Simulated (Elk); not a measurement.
## Bands of KMnF3 in the lowest magnetic state tried

Wanted: the exchange-split electronic structure of KMnF3.

Main program and level: Elk 11.2.3 (patched build); PBE with U = 3.30 eV, J = 0.90 eV on Mn d; all-electron APW+lo, Dirac cores, scalar-relativistic bands.

## 1. The structure

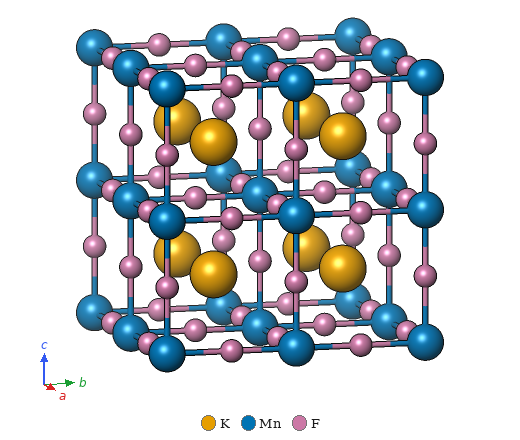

The cell as given, slightly off an axis (potassium orange, manganese blue, fluorine pink). 2×2×2 cells are drawn. Some periodic images of atoms are drawn too.

## 2. Ground-state run

Bands and densities of states are read from a converged potential, so the magnetic state comes first.

This is the lowest of the starts that converged (ferro +).

The last three numbers of an atom's line are a seed field in its sphere. It points against the wanted moment and shrinks by the factor reducebf each loop.

Input file elk.in:

```
tasks
  0

xctype
  20

rgkmax
  7.0

nempty
  12

swidth
  0.003

reducebf
  0.6

epsengy
  1e-05

maxscl
  100

lmaxi
  3

spinpol
  .true.

sppath
  './'

avec
  7.91662965389 0.00000000000 0.00000000000
  0.00000000000 7.91662965389 0.00000000000
  0.00000000000 0.00000000000 7.91662965389

atoms
  3
  'K.in'
  1
  0.5000000000 0.5000000000 0.5000000000   0.000000 0.000000 0.000000
  'Mn.in'
  1
  0.0000000000 0.0000000000 0.0000000000   0.000000 0.000000 -0.450000
  'F.in'
  3
  0.5000000000 0.0000000000 0.0000000000   0.000000 0.000000 0.000000
  0.0000000000 0.5000000000 0.0000000000   0.000000 0.000000 0.000000
  0.0000000000 0.0000000000 0.5000000000   0.000000 0.000000 0.000000

ngridk
  6 6 6

dft+u
  1 1
  2 2 0.121273 0.033074
```

Launch:

```sh
$ OMP_NUM_THREADS=2 elk
```

Numbers of over 12 decimals in the logs are rounded to 6 here.

The program printed:

```text
Warning(gndstate): forces or DFT+U at lmaxo under 8 : 6
  [figures from our tests cut]: type lmaxo 8 and lmaxapw 10

--- INFO.OUT ---
┌─────────────────────────┐
│ Elk code version 11.2.3 │
└─────────────────────────┘

All units are atomic (Hartree, Bohr, etc.)

┌─────────────────────────────────────────────────┐
│ Ground-state run starting from atomic densities │
└─────────────────────────────────────────────────┘

Lattice vectors :
   7.916629654       0.000000000       0.000000000
   0.000000000       7.916629654       0.000000000
   0.000000000       0.000000000       7.916629654

Species : 1 (K)
 parameters loaded from : K.in
 name : potassium
 nuclear charge    :   -19.00000000
 electronic charge :    19.00000000
 atomic mass :    71271.84090
 muffin-tin radius :    2.400000000
 number of radial points in muffin-tin :    993
 inner part over the whole radius :   0.9891652203E-02
 number on inner part of muffin-tin    :    697
 approximate nuclear radius :   0.6514746337E-04
 number of mesh points to nuclear radius :    319
 atomic positions (lattice), magnetic fields (Cartesian) :
  1 :   0.00000000  0.00000000  0.00000000    0.00000000  0.00000000  0.00000000

Species : 2 (Mn)
 parameters loaded from : Mn.in
 name : manganese
 nuclear charge    :   -25.00000000
 electronic charge :    25.00000000
 atomic mass :    100145.9370
 muffin-tin radius :    2.131808087
 number of radial points in muffin-tin :    993
 inner part over the whole radius :   0.9991345988E-02
 number on inner part of muffin-tin    :    698
 approximate nuclear radius :   0.7074591925E-04
 number of mesh points to nuclear radius :    332
 atomic positions (lattice), magnetic fields (Cartesian) :
  1 :   0.50000000  0.50000000  0.50000000    0.00000000  0.00000000 -0.45000000

Species : 3 (F)
 parameters loaded from : F.in
 name : fluorine
 nuclear charge    :   -9.000000000
 electronic charge :    9.000000000
 atomic mass :    34631.97045
 muffin-tin radius :    1.776506740
 number of radial points in muffin-tin :    593
 inner part over the whole radius :   0.9817070410E-02
 number on inner part of muffin-tin    :    408
 approximate nuclear radius :   0.5278478738E-04
 number of mesh points to nuclear radius :    176
 atomic positions (lattice), magnetic fields (Cartesian) :
  1 :   0.00000000  0.50000000  0.50000000    0.00000000  0.00000000  0.00000000
  2 :   0.50000000  0.00000000  0.50000000    0.00000000  0.00000000  0.00000000
  3 :   0.50000000  0.50000000  0.00000000    0.00000000  0.00000000  0.00000000

Total number of atoms per unit cell :    5
Total muffin-tin volume :    168.9425637
 ratio of muffin-tin to unit cell volume :   0.3405007666

Spin treatment :
 spin-polarised
 global magnetic field (Cartesian) :    0.000000000       0.000000000       0.000000000
 collinear magnetisation in z-direction

Number of Bravais lattice symmetries :   48
Number of crystal symmetries         :   48
Crystal has inversion symmetry
Real symmetric eigensolver will be used

k-point grid :      6     6     6
k-point offset :    0.000000000       0.000000000       0.000000000
k-point set is reduced with full crystal symmetry group
Total number of k-points :       20

Muffin-tin radius times maximum |G+k| :    7.000000000
 using average radius
Maximum |G+k| for APW functions       :    3.549217602
Maximum (1/2)|G+k|²                   :    6.298472792
Maximum |G| for potential and density :    12.00000000
Constant for pseudocharge density :    7
 order of it for each species :   14  14  14
 order of it for pair densities of each species (exact exchange by exxq0 0: 14) :   14  11   7
Radial integration step length :    1

G-vector grid sizes :     32    32    32
Number of G-vectors :    14411

Maximum angular momentum used for
 APW functions            :    8
 outer part of muffin-tin :    6
 inner part of muffin-tin :    3

Number of empty states         :     60
Total number of valence states :    166
Total number of core states    :     26

Third-order local-orbitals added for an l without core states : T
Total number of local-orbitals :     64

Exchange-correlation functional :     20     0     0
 Perdew-Burke-Ernzerhof, Phys. Rev. Lett. 77, 3865 (1996)
 gradient requirement :    1
 generalised gradient approximation (GGA)

DFT+U calculation
 fully localised limit (FLL)
 see Phys. Rev. B 52, R5467 (1995)
 species : 2 (Mn), l = 2, U =   0.12127300, J =   0.03307400

Smearing type :    3
 Fermi-Dirac
Smearing width :   0.3000000000E-02
Effective electronic temperature (K) :    947.3250744

Mixing type :    3
 Broyden mixing, J. Phys. A: Math. Gen. 17, L317 (1984)

Kohn-Sham potential initialised from atomic data

┌──────────────────────────────┐
│ Self-consistent loop started │
└──────────────────────────────┘

┌─────────────────┐
│ Loop number : 1 │
└─────────────────┘

Energies :
 Fermi                       :     0.27690892479814E-01
 sum of occupied eigenvalues :     -1183.6050609745
 electron kinetic            :      2083.2201094212
 core electron kinetic       :      1849.1092413917
 Coulomb                     :     -4026.7071661185
 Coulomb potential           :     -3101.9852414714
 nuclear-nuclear             :     -332.15896609180
 electron-nuclear            :     -4296.8126473097
 Hartree                     :      602.26444728294
 Madelung                    :     -2475.7145453828
 xc potential                :     -164.62085811484
 xc effective B-field        :    -0.387932
 external B-field            :      0.000000
 exchange                    :     -114.93066085544
 correlation                 :     -2.790773
 DFT+U                       :     0.182682
 electron entropic           :    -0.10058586656499E-02
 total energy                :     -2061.0268142434
 (external B-field energy excluded from total)

Density of states at Fermi energy :    29.61561292
 (states/Hartree/unit cell)

Estimated indirect band gap :   0.8976431690E-04
 from k-point 10 to k-point 20
Estimated direct band gap   :   0.1845306580E-01
 at k-point 10

Charges :
 core                        :    26.00000000
 valence                     :    45.00000000
 interstitial                :    4.038806358
 muffin-tins (core leakage)
  species : 1 (K)
   atom 1                    :    17.51680461     ( -0.1025036624E-06)
  species : 2 (Mn)
   atom 1                    :    22.98563238     ( -0.2178036365E-06)
  species : 3 (F)
   atom 1                    :    8.819585548     ( -0.2854906027E-06)
   atom 2                    :    8.819585548     ( -0.2854906027E-06)
   atom 3                    :    8.819585548     ( -0.2854906027E-06)
 total in muffin-tins        :    66.96119364
 total calculated charge     :    70.99969873
 total charge                :    71.00000000
 error                       :   0.3012717569E-03

Moments :
 interstitial                :   0.3041814832
 muffin-tins
  species : 1 (K)
   atom 1                    :   0.1781226980E-02
  species : 2 (Mn)
   atom 1                    :    4.347729857
  species : 3 (F)
   atom 1                    :   0.7690067909E-01
   atom 2                    :   0.7690067909E-01
   atom 3                    :   0.7690067909E-01
 total in muffin-tins        :    4.580213122
 total moment                :    4.884394605

[... earlier loops left out ...]

┌──────────────────┐
│ Loop number : 20 │
└──────────────────┘

Energies :
 Fermi                       :     0.162520
 sum of occupied eigenvalues :     -1173.8965105192
 electron kinetic            :      2079.0702103541
 core electron kinetic       :      1848.8574702204
 Coulomb                     :     -4022.7036313504
 Coulomb potential           :     -3101.3171167542
 nuclear-nuclear             :     -332.15896609180
 electron-nuclear            :     -4289.3703352558
 Hartree                     :      598.82566999718
 Madelung                    :     -2472.0450729733
 xc potential                :     -151.23344553832
 xc effective B-field        :    -0.416158
 external B-field            :      0.000000
 exchange                    :     -114.41362713185
 correlation                 :     -2.787699
 DFT+U                       :     0.189962
 electron entropic           :    -0.97551826518776E-08
 total energy                :     -2060.6447853240
 (external B-field energy excluded from total)

Density of states at Fermi energy :   0.8172293551E-04
 (states/Hartree/unit cell)

Estimated indirect band gap :   0.7201402810E-01
 from k-point 20 to k-point 1
Estimated direct band gap   :   0.1378590377
 at k-point 10

Charges :
 core                        :    26.00000000
 valence                     :    45.00000000
 interstitial                :    4.398044397
 muffin-tins (core leakage)
  species : 1 (K)
   atom 1                    :    17.59088427     ( -0.1017794631E-06)
  species : 2 (Mn)
   atom 1                    :    23.05055752     ( -0.2178009719E-06)
  species : 3 (F)
   atom 1                    :    8.653504604     ( -0.2854670922E-06)
   atom 2                    :    8.653504604     ( -0.2854670922E-06)
   atom 3                    :    8.653504604     ( -0.2854670922E-06)
 total in muffin-tins        :    66.60195560
 total calculated charge     :    70.99971713
 total charge                :    71.00000000
 error                       :   0.2828695719E-03

Moments :
 interstitial                :   0.2934476137
 muffin-tins
  species : 1 (K)
   atom 1                    :   0.3608860163E-03
  species : 2 (Mn)
   atom 1                    :    4.517704066
  species : 3 (F)
   atom 1                    :   0.6280454609E-01
   atom 2                    :   0.6280454609E-01
   atom 3                    :   0.6280454609E-01
 total in muffin-tins        :    4.706478590
 total moment                :    4.999926204

┌──────────────────────────────┐
│ Self-consistent loop stopped │
└──────────────────────────────┘

Warning : forces or DFT+U at lmaxo under 8 : 6

Wrote STATE.OUT
```

Run time: 13 min. Hardware: 2 threads of Intel Xeon Platinum 8488C (Sapphire Rapids), shared host; peak memory 0.21 GiB; 25 min of CPU time.

Spin moment in the muffin-tin sphere by atom:

```
atom  spin moment in the muffin-tin sphere (μB)
  K1                                       0.00
 Mn2                                       4.52
  F3                                       0.06
  F4                                       0.06
  F5                                       0.06
```

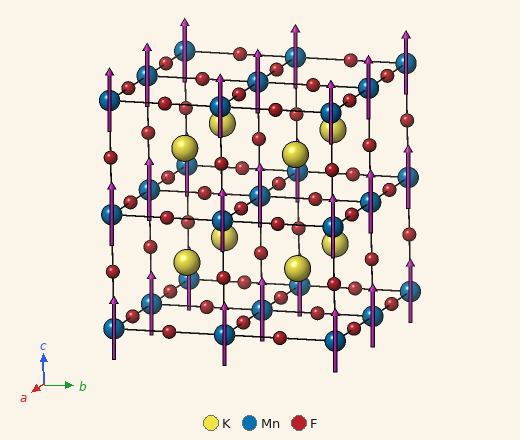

Spin moment in the muffin-tin sphere as arrows, the longest 4.52 μB. Up and down stand for the sign. Arrows give size and sign along the axis of quantisation, drawn up and down the page. 2×2×2 cells are drawn. Some periodic images of atoms are drawn too.

Numbers from this step:

```
density of states at the Fermi level : 3.00e-6 states/eV/cell
moment between the spheres           : 0.2934 μB
magnetization                        : 5.000 μB
final state                          : ferromagnetic
```

## 3. Levels along a path and on the mesh

The potential is kept. Point names follow a standard table for this cell's lattice and can differ from other conventions. The density of states is interpolated from the levels on the mesh (so its value at the Fermi level can differ from the smeared one of the ground-state run), and the bands are solved anew along a path of special points.

Edit elk.in of step 2 so:

```diff
@@ -1,3 +1,7 @@
 tasks
-  0
+  10
+  20
+  15
+  33
+  73
 
@@ -45,3 +49,3 @@
   1
-  0.0000000000 0.0000000000 0.0000000000   0.000000 0.000000 -0.450000
+  0.0000000000 0.0000000000 0.0000000000   0.000000 0.000000 -0.000450
   'F.in'
@@ -58 +62,22 @@
   2 2 0.121273 0.033074
+
+wplot
+  300 60 1
+  -0.35000 0.25000
+
+plot1d
+  7 84
+  0.00000000 0.00000000 0.00000000
+  0.00000000 0.50000000 0.00000000
+  0.50000000 0.50000000 0.00000000
+  0.00000000 0.00000000 0.00000000
+  0.50000000 0.50000000 0.50000000
+  0.00000000 0.50000000 0.00000000
+  0.50000000 0.50000000 0.50000000
+
+plot3d
+  0 0 0
+  1 0 0
+  0 1 0
+  0 0 1
+  21 21 21
```

Launch:

```sh
$ OMP_NUM_THREADS=2 elk
```

The program printed:

```text
┌─────────────────────────────────┐
│ Elk code version 11.2.3 started │
└─────────────────────────────────┘

Info(readinput): the functional depends on the density's gradient
 muffin-tin radial points multiplied by    2.00000
 (not where nrmtscf is given)

┌───────────────────┐
│ Current task : 10 │
└───────────────────┘
Info(checkmt): changed muffin-tin radius of species 2 (Mn) from   2.4000 to   2.1318
Info(checkmt): changed muffin-tin radius of species 3 (F) from   2.0000 to   1.7765

Info(findsymcrys): atomic basis shift (lattice) :
  0.5000000000      0.5000000000      0.5000000000
See GEOMETRY.OUT for new atomic positions

Info(writedos):
 Total density of states written to TDOS.OUT

 Partial density of states written to PDOS_Sss_Aaaaa.OUT
 for all species and atoms

 Spin-quantisation axis :    0.000000000       0.000000000       1.000000000

 Eigenvalues of a random matrix symmetrised with the site
 symmetries in the Yₗₘ basis written to ELMIREP.OUT for all
 species and atoms. Degenerate eigenvalues correspond to
 irreducible representations of each site symmetry group

 Interstitial density of states written to IDOS.OUT

 Fermi energy is at zero in plots

 DOS units are states/Hartree/unit cell

┌───────────────────┐
│ Current task : 20 │
└───────────────────┘

Info(bandstr):
 Band structure plot written to BAND.OUT

 Fermi energy is at zero in plot

 Vertex location lines written to BANDLINES.OUT

┌───────────────────┐
│ Current task : 15 │
└───────────────────┘

Info(writelsj):
 muffin-tin L, S and J expectation values written to LSJ.OUT

┌───────────────────┐
│ Current task : 33 │
└───────────────────┘

Info(rhoplot): 3D density plot written to RHO3D.OUT

┌───────────────────┐
│ Current task : 73 │
└───────────────────┘

Info(vecplot):
 3D magnetisation density written to MAG3D.OUT

┌──────────────────┐
│ Elk code stopped │
└──────────────────┘
```

Run time: 3.5 min. Hardware: 2 threads; peak memory 0.34 GiB.

Electronic bands along the path, in eV, zero at the Fermi level; # counts the bands kept:

```
point  up #12  up #13  up #14  up #15  down #10  down #11  down #12  down #13
    Γ   -4.00   -3.47   -3.47    0.86      1.43      2.12      2.12      2.12
    X   -3.32   -3.32   -2.28    3.83      2.22      2.66      2.67      3.01
    M   -3.05   -2.97   -1.10    4.96      2.65      2.65      3.00      3.09
    Γ   -4.00   -3.47   -3.47    0.86      1.43      2.12      2.12      2.12
    R   -3.02   -1.10   -1.10    4.87      3.05      3.06      3.06      4.56
    X   -3.32   -3.32   -2.28    3.83      2.22      2.66      2.67      3.01
    R   -3.02   -1.10   -1.10    4.87      3.05      3.06      3.06      4.56
```

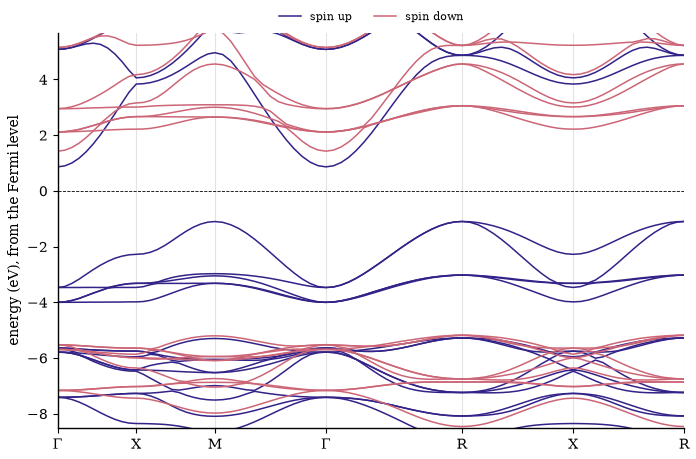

Electronic bands along the path; the two colours are the two spins.

The density of states has structure finer than the step of the table below, so its rows give means over 1 eV, whole bins alone (the curve runs from -9.52 to 6.75 eV). Peaks (eV: height): up -7.3: 4.15, -6.5: 2.86, -5.8: 6.84, -3.3: 6.81; down -6.9: 9.36, -6.0: 4.41, -5.6: 7.93, 2.7: 6.48; K1 p up -6.7: 0.0258, -5.9: 0.0316, 5.4: 0.0319, 6.1: 0.0375; K1 p down -6.9: 0.0259, -6.4: 0.0293, 5.7: 0.0462, 6.3: 0.0336; Mn2 d up -3.3: 5.41.

Density of states against energy, zero at the Fermi level; means over each step; 7 of 8 lines; values in states/eV/cell:

```
energy (eV)      up    down  K1 p up  K1 p down  Mn2 d up  Mn2 d down  F3 p up
         -9   0.249  8.2e-5   1.7e-5          0    0.0126           0   0.0540
         -8    1.90   0.821  0.00279     3.5e-4     0.283      0.0122    0.412
         -7    2.73    3.06   0.0204     0.0141     0.264       0.101    0.610
         -6    3.60    4.18   0.0149     0.0229     0.136      0.0343    0.952
         -5   0.522   0.930   1.6e-4     6.8e-4    9.3e-4      8.9e-4    0.151
         -4   0.915       0   1.1e-4          0     0.757           0   0.0267
         -3    2.96       0   8.3e-4          0      2.37           0    0.129
         -2   0.860       0   2.1e-4          0     0.620           0   0.0606
         -1   0.260       0   1.7e-5          0     0.178           0   0.0250
          0       0       0        0          0         0           0        0
          1  0.0186  1.3e-4   9.6e-5          0    1.7e-5           0   2.3e-4
          2   0.121   0.911  0.00141    0.00109    3.8e-4       0.657  0.00308
          3   0.255    3.34  0.00518    0.00733   0.00198        2.56  0.00978
          4   0.467    1.27   0.0112    0.00611   0.00480       0.807   0.0208
          5   0.943   0.680   0.0134     0.0128   0.00406      0.0754   0.0313
          6    1.20    1.68   0.0221     0.0322   0.00419      0.0910   0.0350
```

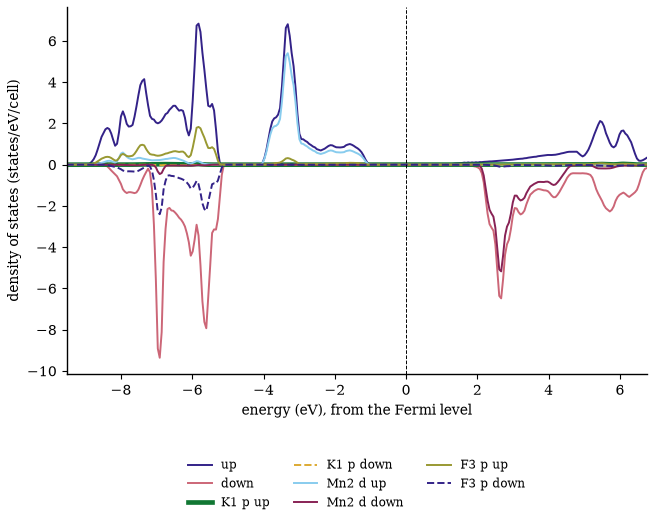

Density of states, plotted against energy. Down spins are drawn negative.

## 4. Results

```yaml
state: ferromagnetic
largest_moment: 4.52 μB
```

**Reading.** Right at the Fermi level (the table gives means over its steps) the density of states is 0 states/eV a cell for spin up and 0 for spin down: a gap in both channels. Within the window shown, the centres of the Mn2 d states of the two spins lie 6.4 eV apart, a rough measure of the splitting of the spins, to which the U adds. The state is the lowest of the starts that converged; no opposed start was among them. These are Kohn–Sham levels without spin–orbit coupling. With a GGA and lmaxo under 10 this build's totals carry angular errors that reach some ten meV an atom in oxides, so smaller differences are in doubt.

[Logs and program files are shortened in this print: banners, set-up blocks, solver, clock and traceback lines can be left out without a mark of their own.]

[Logs are printed without paths, hosts, clocks, repeated set-up lines and the standing remarks that a program may print on its own settings, such as how far it seeks lower states.]

[Hosts, paths, dates, database ids (printed as entryN), source tags and the programs' standing remarks are cut or masked in the printed files.]

[Where a cell is said to come from a database of computed structures, the database is the Materials Project.]
